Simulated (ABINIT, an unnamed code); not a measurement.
# A GW chain in ABINIT: RbBr (Pm-3m), part 2 of 2

Aim: the G0W0 gap of RbBr (Pm-3m) on LDA, step by step.

ABINIT 10.8.3.22 (patched build); LDA and many-body steps on it, plane waves. Known limits of the many-body steps: not at the basis limit; no spin-orbit coupling; coarse k mesh.

So far. Step 2 (Ground state): The gap is indirect, with the least direct gap 0.16 eV higher. Step 3 (Bands along the symmetry lines): The gap is 3.673 eV, as in the run before at this level.

### 4. Empty states on the mesh, 4×4×4 mesh, 46 bands

Level of this step: DFT, LDA, plane waves, norm-conserving pseudopotentials (ABINIT).

The sums over transitions need many empty states on a uniform mesh; this step solves for them.

run.abi

```
acell 3*1.0 Angstrom
rprim 
  4.126077300000 0.000000000000 0.000000000000
  0.000000000000 4.126077300000 0.000000000000
  0.000000000000 0.000000000000 4.126077300000
ntypat 2
znucl 37 35
natom 2
typat 1 2
xred 
  0.000000000000 0.000000000000 0.000000000000
  0.500000000000 0.500000000000 0.500000000000
pp_dirpath "pseudos"
pseudos "Rb.upf, Br.upf"
ecut 18
ngkpt 4 4 4
nshiftk 1
shiftk 0 0 0
kptopt 1
chksymbreak 0
iscf -2
irdden 1
istwfk *1
nband 46
nbdbuf 4
tolwfr 1e-09
nstep 60
prtvol 0
indata_prefix "in"
outdata_prefix "out"
tmpdata_prefix "tmp"
```

On the command line:

```bash
abinit run.abi > log
```

Numbers of over 12 decimals in the logs are rounded to 6 here.

The program printed:

```text
.Version 10.8.3.22 of ABINIT. v10.8.2 released Aug 2026.

 Symmetries : space group Pm -3 m (#221); Bravais cP (primitive cubic)
[... echo of the input left out ...]
== DATASET  1 ==================================================================
-   mpi_nproc: 1, omp_nthreads: -1 (-1 if OMP is not activated)

--- !DatasetInfo
iteration_state: {dtset: 1, }
dimensions: {natom: 2, nkpt: 10, mband: 46, nsppol: 1, nspinor: 1, nspden: 1, mpw: 1750, }
cutoff_energies: {ecut:  18.0, pawecutdg:  -1.0, }
electrons: {nelect:   1.60000000E+01, charge:   0.00000000E+00, occopt:   1.00000000E+00, tsmear:   1.00000000E-02, }

 Real(R)+Recip(G) space primitive vectors, cartesian coordinates (Bohr,Bohr^-1):
 R(1)=  7.7971561  0.0000000  0.0000000  G(1)=  0.1282519  0.0000000  0.0000000
 R(2)=  0.0000000  7.7971561  0.0000000  G(2)=  0.0000000  0.1282519  0.0000000
 R(3)=  0.0000000  0.0000000  7.7971561  G(3)=  0.0000000  0.0000000  0.1282519
 Unit cell volume ucvol=  4.7403312E+02 bohr^3
 Angles (23,13,12)=  9.00000000E+01  9.00000000E+01  9.00000000E+01 degrees

 getcut: wavevector=  0.0000  0.0000  0.0000  ngfft=  30  30  30
         ecut(hartree)=     18.000   => boxcut(ratio)=   2.01458

--- Pseudopotential description ------------------------------------------------
- Rb Generated using ONCVPSP code by D. R. Hamann
- 37.00000   9.00000  180309                  znucl, zion, pspdat
12 -1012 2 -1 2226                            pspcod,pspxc,lmax,lloc,mmax
     nproj     2     2     2
  pspatm : epsatm=   34.43095479
         --- l  ekb(1:nproj) -->
             0    9.016699   -0.508289
             1    3.217695   -0.387021
             2    1.152608   -1.054299
 pspatm: atomic psp has been read  and splines computed

- Br Generated using ONCVPSP code by D. R. Hamann
- 35.00000   7.00000  180309                  znucl, zion, pspdat
12 -1012 2 -1 1084                            pspcod,pspxc,lmax,lloc,mmax
     nproj     2     2     2
  pspatm : epsatm=   10.24179696
         --- l  ekb(1:nproj) -->
[...]
pspatm: atomic psp has been read  and splines computed

--------------------------------------------------------------------------------

================================================================================
 prteigrs : about to open file out_EIG
 Non-SCF case, kpt    1 (  0.00000  0.00000  0.00000), residuals and eigenvalues=
  8.51E-10  3.23E-10  1.93E-10  3.83E-10  9.50E-10  8.75E-11  2.01E-10  3.23E-10
  7.03E-11  1.12E-10  4.09E-10  7.36E-11  1.22E-10  8.50E-10  2.91E-11  1.18E-10
  4.83E-11  2.23E-10  9.07E-10  8.03E-11  1.13E-10  3.92E-10  1.06E-10  1.85E-10
[...]
8.77E-10  8.97E-10  1.13E-08  1.08E-07  2.00E-06  9.25E-05
 -9.2222E-01 -4.6889E-01 -3.3326E-01 -3.3326E-01 -3.3326E-01 -8.1143E-03
 -8.1143E-03 -8.1143E-03  1.3270E-01  1.9317E-01  1.9317E-01  3.5873E-01
[...]
1.1340E+00  1.1340E+00  1.2003E+00  1.2003E+00  1.2003E+00  1.3057E+00
  1.3057E+00  1.3057E+00  1.3445E+00  1.3449E+00
 prteigrs : prtvol=0 or 1, do not print more k-points.

--- !ResultsGS
iteration_state: {dtset: 1, }
comment   : Summary of ground state results
lattice_vectors:
- [  7.7971561,   0.0000000,   0.0000000, ]
- [  0.0000000,   7.7971561,   0.0000000, ]
- [  0.0000000,   0.0000000,   7.7971561, ]
lattice_lengths: [   7.79716,    7.79716,    7.79716, ]
lattice_angles: [ 90.000,  90.000,  90.000, ] # degrees, (23, 13, 12)
lattice_volume:   4.7403312E+02
convergence: {deltae:  0.000E+00, res2:  0.000E+00, residm:  9.967E-10, diffor:  0.000E+00, }
etotal    :  -4.30166251E+01
entropy   :   0.00000000E+00
fermie    :  -2.27857839E-03
cartesian_stress_tensor: null
pressure_GPa: null
xred      :
- [  0.0000E+00,   0.0000E+00,   0.0000E+00, Rb]
- [  5.0000E-01,   5.0000E-01,   5.0000E-01, Br]
cartesian_forces: null
force_length_stats: {min: null, max: null, mean: null, }

 Integrated electronic density in atomic spheres:
 ------------------------------------------------
 Atom  Sphere_radius  Integrated_density
[...]
================================================================================

 ----iterations are completed or convergence reached----

 Mean square residual over all n,k,spin=   38.171E-11; max=  99.670E-11
 reduced coordinates (array xred) for    2 atoms
       0.000000000000      0.000000000000      0.000000000000
       0.500000000000      0.500000000000      0.500000000000

 cartesian coordinates (angstrom) at end:
    1      0.000000     0.000000     0.000000
    2      2.063039     2.063039     2.063039
 length scales=  1.889726125908  1.889726125908  1.889726125908 bohr
              =  1.000000000000  1.000000000000  1.000000000000 angstroms
 prteigrs : about to open file out_EIG
 Eigenvalues (hartree) for nkpt=  10  k points:
 kpt#   1, nband= 46, wtk=  0.01563, kpt=  0.0000  0.0000  0.0000 (reduced coord)
[...]
0.60908    0.72510    0.79240    0.87118    0.87118    0.94962    0.94962    0.94962
   1.05291    1.05291    1.12456    1.13399    1.13399    1.13399    1.20032    1.20032
   1.20032    1.30568    1.30568    1.30569    1.34455    1.34488
 prteigrs : prtvol=0 or 1, do not print more k-points.

== END DATASET(S) ==============================================================
================================================================================

 -outvars: echo values of variables after computation  --------
            nband          46
             nkpt          10
          spgroup         221
 [... the other variables as echoed above ...]

 Calculation completed.
```

Numbers from this step:

```yaml
gap: 3.673 eV
k_of_the_valence_top: 0.5, 0.5, 0
k_of_the_conduction_bottom: 0, 0, 0
least_direct_gap: 3.832 eV
k_points_computed: 10
lowest_point_of_the_top_converged_band_above_the_valence_top: 30.42 eV
```

On this mesh the gap is 3.673 eV.

### 5. Screening, 4×4×4 mesh, 42 bands, screening to 98 eV

The RPA dielectric matrix is built and inverted for each q.

This step: RPA screening on LDA, plane waves, norm-conserving pseudopotentials.

run.abi: that of step 4 with these lines changed.

```diff
@@ -20,10 +20,11 @@
 chksymbreak 0
-iscf -2
-irdden 1
 istwfk *1
-nband 46
-nbdbuf 4
-tolwfr 1e-09
-nstep 60
-prtvol 0
+occopt 1
+irdwfk 1
+optdriver 3
+nband 42
+ecuteps 3.6
+inclvkb 2
+awtr 1
+symchi 1
 indata_prefix "in"
```

On the command line:

```bash
abinit run.abi > log
```

The program printed:

```text
.Version 10.8.3.22 of ABINIT. v10.8.2 released Aug 2026.

 Symmetries : space group Pm -3 m (#221); Bravais cP (primitive cubic)
[... echo of the input left out ...]
== DATASET  1 ==================================================================
-   mpi_nproc: 1, omp_nthreads: -1 (-1 if OMP is not activated)

--- !DatasetInfo
iteration_state: {dtset: 1, }
dimensions: {natom: 2, nkpt: 10, mband: 42, nsppol: 1, nspinor: 1, nspden: 1, mpw: 1750, }
cutoff_energies: {ecut:  18.0, pawecutdg:  -1.0, }
electrons: {nelect:   1.60000000E+01, charge:   0.00000000E+00, occopt:   1.00000000E+00, tsmear:   1.00000000E-02, }

 SCREENING: Calculation of the susceptibility and dielectric matrices

 Based on a program developped by R.W. Godby, V. Olevano, G. Onida, and L. Reining.
 Incorporated in ABINIT by V. Olevano, G.-M. Rignanese, and M. Torrent.
.Using double precision arithmetic ; gwpc =  8

[... cell and pseudopotentials left out ...]
--------------------------------------------------------------------------------

 ==== K-mesh for the wavefunctions ====
 Number of points in the irreducible wedge :    10
[... list of points left out ...]
 Together with 48 symmetry operations and time-reversal symmetry
 yields    64 points in the full Brillouin Zone.

 ==== Q-mesh for the screening function ====
 Number of points in the irreducible wedge :    10
[... list of points left out ...]
 Together with 48 symmetry operations and time-reversal symmetry
 yields    64 points in the full Brillouin Zone.

 setmesh: FFT mesh size selected  =    24x   24x   24
          total number of points  =        13824

 vcoul_init : cutoff-mode = AUXILIARY_FUNCTION
 q-points for optical limit:   1
     1)      0.000010    0.000020    0.000030

- screening: taking advantage of time-reversal symmetry
- Maximum band index for partially occupied states nbvw = 8
- Remaining bands to be divided among processors   nbcw = 34
- Number of bands treated by each node ~34

 Number of electrons calculated from density =   16.0000; Expected =   16.0000
 average of density, n =  0.033753
 r_s =    1.9196
 omega_plasma =   17.7219 [eV]

 calculating chi0 at frequencies [eV] :
  1    0.000000E+00    0.000000E+00
  2    0.000000E+00    1.772194E+01

--------------------------------------------------------------------------------
  q-point number  1        q = ( 0.000000, 0.000000, 0.000000) [r.l.u.]
--------------------------------------------------------------------------------
[... chi0 elements left out ...]
 For q-point:  0.000010 0.000020 0.000030
  dielectric constant =   2.8529
  dielectric constant without local fields =   3.3855

  Average fulfillment of the sum rule on Im[epsilon] for q-point    1 :     60.30  [%]
[... wings left out ...]
  q-point number  2        q = ( 0.250000, 0.000000, 0.000000) [r.l.u.]
--------------------------------------------------------------------------------
[... chi0 elements left out ...]
  Average fulfillment of the sum rule on Im[epsilon] for q-point    2 :     83.31  [%]

 [... 8 further q-points ...]
```

This step gave:

```yaml
eps_infinity_with_local_fields_on_this_mesh_along_the_program_s_q_direction: 2.853
the_same_without_local_fields: 3.385
plasma_frequency: 17.72 eV
plane_waves_in_the_screening_matrix: 171
```

Local fields lower ε∞ by 16 %. On a Γ-centred mesh this coarse the value itself is usually too large, while a short band sum pulls it down.

### 6. Self-energy, 4×4×4 mesh, 42 bands, screening to 98 eV

The self-energy is evaluated for the states that the input lists, and the levels follow from it, in one-shot runs by the linearised quasiparticle equation.

This step: G0W0 on LDA, plane waves, norm-conserving pseudopotentials.

run.abi: that of step 5 with these lines changed.

```diff
@@ -23,8 +23,17 @@
 irdwfk 1
-optdriver 3
+optdriver 4
 nband 42
+gwcalctyp 0
+ecutsigx 18
+symsigma 1
+nkptgw 2
+kptgw 
+  0.5000000000 0.5000000000 0.0000000000
+  0.0000000000 0.0000000000 0.0000000000
+bdgw 
+  6 10
+  6 11
 ecuteps 3.6
-inclvkb 2
-awtr 1
-symchi 1
+irdscr 1
+ppmodel 1
 indata_prefix "in"
```

On the command line:

```bash
abinit run.abi > log
```

The program printed:

```text
.Version 10.8.3.22 of ABINIT. v10.8.2 released Aug 2026.

 Symmetries : space group Pm -3 m (#221); Bravais cP (primitive cubic)
[... echo of the input left out ...]
== DATASET  1 ==================================================================
-   mpi_nproc: 1, omp_nthreads: -1 (-1 if OMP is not activated)

--- !DatasetInfo
iteration_state: {dtset: 1, }
dimensions: {natom: 2, nkpt: 10, mband: 42, nsppol: 1, nspinor: 1, nspden: 1, mpw: 1750, }
cutoff_energies: {ecut:  18.0, pawecutdg:  -1.0, }
electrons: {nelect:   1.60000000E+01, charge:   0.00000000E+00, occopt:   1.00000000E+00, tsmear:   1.00000000E-02, }

 SIGMA: Calculation of the GW corrections

 Based on a program developped by R.W. Godby, V. Olevano, G. Onida, and L. Reining.
 Incorporated in ABINIT by V. Olevano, G.-M. Rignanese, and M. Torrent.
.Using double precision arithmetic ; gwpc =  8

[... cell and pseudopotentials left out ...]
--------------------------------------------------------------------------------

 ==== K-mesh for the wavefunctions ====
 Number of points in the irreducible wedge :    10
[... list of points left out ...]
 Together with 48 symmetry operations and time-reversal symmetry
 yields    64 points in the full Brillouin Zone.

 ==== Q-mesh for screening function ====
 Number of points in the irreducible wedge :    10
[... list of points left out ...]
 Together with 48 symmetry operations and time-reversal symmetry
 yields    64 points in the full Brillouin Zone.

 vcoul_init : cutoff-mode = AUXILIARY_FUNCTION
 q-points for optical limit:   1
     1)      0.000010    0.000020    0.000030
 setmesh: FFT mesh size selected  =    30x   30x   30
          total number of points  =        27000

 Number of electrons calculated from density =   16.0000; Expected =   16.0000
 average of density, n =  0.033753
 r_s =    1.9196
 omega_plasma =   17.7219 [eV]

 === KS Band Gaps ===
  >>>> For spin  1
   Minimum direct gap =   3.8318 [eV], located at k-point      :   0.0000  0.0000  0.0000
   Fundamental gap    =   3.6730 [eV], Top of valence bands at :   0.5000  0.5000  0.0000
                                       Bottom of conduction at :   0.0000  0.0000  0.0000
 SIGMA fundamental parameters:
 PLASMON POLE MODEL  1
 number of plane-waves for SigmaX                 1743
 number of plane-waves for SigmaC and W            171
 number of plane-waves for wavefunctions          1743
 number of bands                                    42
 number of independent spin polarizations            1
 number of spinorial components                      1
 number of k-points in IBZ                          10
 number of q-points in IBZ                          10
 number of symmetry operations                      48
 number of k-points in BZ                           64
 number of q-points in BZ                           64
 number of frequencies for dSigma/dE                 9
 frequency step for dSigma/dE [eV]                0.25
 number of omega for Sigma on real axis              0
 max omega for Sigma on real axis  [eV]           0.00
 zcut for avoiding poles [eV]                     0.10

 EPSILON^-1 parameters (SCR file):
 dimension of the eps^-1 matrix on file            171
 dimension of the eps^-1 matrix used               171
 number of plane-waves for wavefunctions          1743
 number of bands                                    42
 number of q-points in IBZ                          10
 number of frequencies                               2
 number of real frequencies                          1
 number of imag frequencies                          1

 matrix elements of self-energy operator (all in [eV])

 Perturbative Calculation

--- !SelfEnergy_ee
iteration_state: {dtset: 1, }
kpoint     : [   0.500,    0.500,    0.000, ]
spin       : 1
KS_gap     :    4.993
QP_gap     :    7.546
Delta_QP_KS:    2.553
data: !SigmaeeData |
     Band     E0 <VxcDFT>   SigX SigC(E0)      Z dSigC/dE  Sig(E)    E-E0       E
        6  -1.140 -12.018 -16.113   2.504   0.806  -0.241 -13.301  -1.283  -2.423
        7  -1.140 -12.018 -16.113   2.504   0.806  -0.241 -13.301  -1.283  -2.423
        8  -0.062 -12.756 -16.559   2.412   0.810  -0.234 -13.882  -1.126  -1.188
        9   4.931  -7.756  -3.282  -2.813   0.859  -0.164  -6.329   1.427   6.358
       10   5.895  -8.394  -3.752  -2.778   0.857  -0.167  -6.797   1.597   7.492

--- !SelfEnergy_ee
iteration_state: {dtset: 1, }
kpoint     : [   0.000,    0.000,    0.000, ]
spin       : 1
KS_gap     :    3.832
QP_gap     :    6.273
Delta_QP_KS:    2.441
data: !SigmaeeData |
     Band     E0 <VxcDFT>   SigX SigC(E0)      Z dSigC/dE  Sig(E)    E-E0       E
        6  -0.221 -12.661 -16.491   2.414   0.810  -0.234 -13.808  -1.147  -1.368
        7  -0.221 -12.661 -16.491   2.414   0.810  -0.234 -13.808  -1.147  -1.368
        8  -0.221 -12.661 -16.491   2.414   0.810  -0.234 -13.808  -1.147  -1.368
        9   3.611  -7.954  -3.630  -2.816   0.858  -0.165  -6.660   1.294   4.905
       10   5.256  -7.801  -3.306  -2.756   0.858  -0.165  -6.308   1.492   6.749
       11   5.256  -7.801  -3.306  -2.756   0.858  -0.165  -6.308   1.492   6.749

== END DATASET(S) ==============================================================
================================================================================

 -outvars: echo values of variables after computation  --------
           etotal      0.0000000000E+00
            nband          42
             nkpt          10
          spgroup         221
 [... the other variables as echoed above ...]

 Calculation completed.
```

This step gave:

```yaml
g0w0_gap_on_the_points_computed: 6.093 eV
starting_gap_on_the_mesh: 3.673 eV
k_of_the_valence_top: 0.5, 0.5, 0
k_of_the_conduction_bottom: 0, 0, 0
z_at_the_valence_top: 0.81
z_at_the_conduction_bottom: 0.858
least_direct_g0w0_gap_on_the_computed_points: 6.273 eV
```

The gap on the mesh goes from 3.67 eV to 6.09 eV, a correction of +2.42 eV.

Limits: finite bands, cutoff and mesh; no spin-orbit coupling; coarse k mesh. v1 is the top filled band, c1 the lowest empty one. Levels before and after the correction, in eV, zero at the valence-band top of each column:

```tsv
	conduction bottom	valence top
Kohn-Sham	3.67	0.00
G0W0	6.09	0.00
```

```tsv
	level	energy (eV)
Kohn-Sham	(0.5 0.5 0) v3-v2	-1.078
Kohn-Sham	(0.5 0.5 0) v1	0.000
Kohn-Sham	(0.5 0.5 0) c1	4.993
Kohn-Sham	(0.5 0.5 0) c2	5.957
Kohn-Sham	Γ v3-v1	-0.159
Kohn-Sham	Γ c1	3.673
Kohn-Sham	Γ c2-c3	5.318
G0W0	(0.5 0.5 0) v3-v2	-1.235
G0W0	(0.5 0.5 0) v1	0.000
G0W0	(0.5 0.5 0) c1	7.546
G0W0	(0.5 0.5 0) c2	8.680
G0W0	Γ v3-v1	-0.180
G0W0	Γ c1	6.093
G0W0	Γ c2-c3	7.937
```

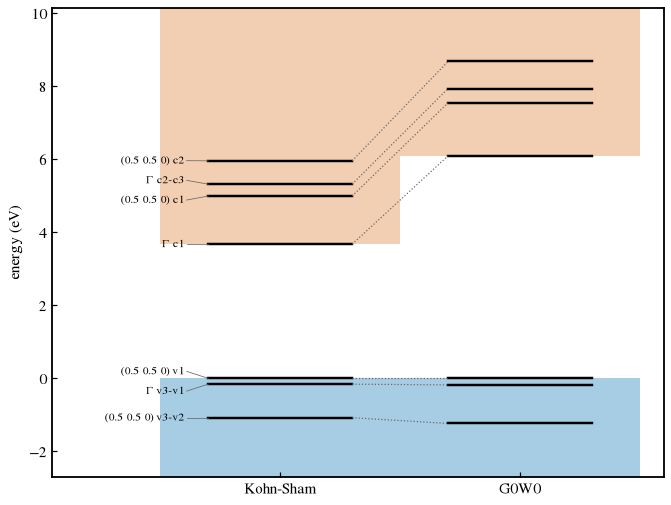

Levels before and after the correction. Shaded: valence and conduction bands.

### 8. What came out

```yaml
lda_gap: 3.67 eV, indirect
g0w0_gap_on_the_mesh: 6.09 eV
gw_settings: 4×4×4 mesh, 42 bands, screening to 98 eV, Godby-Needs plasmon pole
known_limits: not at the basis limit; no spin-orbit coupling; coarse k mesh
```

What this shows: G0W0 moves the gap on the mesh from 3.67 eV to 6.09 eV (+2.42 eV), with Z of 0.81 and 0.86 at the edges. Local fields lower the RPA ε∞ on this mesh from 3.39 to 2.85; a Γ-centred mesh this coarse tends to raise both, most where the direct gap is narrow, while a short band sum lowers them. Only 2 of the mesh's irreducible points were corrected, so a valley elsewhere could overtake. Bands and cutoff are finite, so the gap is not at the basis limit. The miss can reach some tenths of an eV and take either sign; the mesh is an error of its own. In the G0W0 run levels were corrected at 2 k points alone, so a gap called «on the mesh» is the least over those, and an edge elsewhere would be missed. The 4×4×4 mesh is coarse for this cell, which bears on the long-range parts of exchange and screening. The many-body steps are scalar-relativistic: spin-orbit coupling is not in them.

[Paths, hosts, dates, memory and timing lines, banners, echoed tables and standing remarks are left out of the program output.]

[Logs are printed without paths, hosts, clocks, repeated set-up lines and the standing remarks that a program may print on its own settings, such as how far it seeks lower states.]

[Runs of the session that timed out or met a known fault of the program may be left out.]

[Hosts, paths, dates, database ids (printed as entryN), source tags and the programs' standing remarks are cut or masked in the printed files.]

[G0W0 gaps are taken among the corrected bands and points alone; a level outside them can change the order at an edge.]

[Where the unnamed code stands beside ABINIT at settings called matched, ABINIT's density can come from a denser mesh and the files from another edition; pairs whose starting gaps differed by over 0.03 eV were left out, so agreement reads better than it is.]
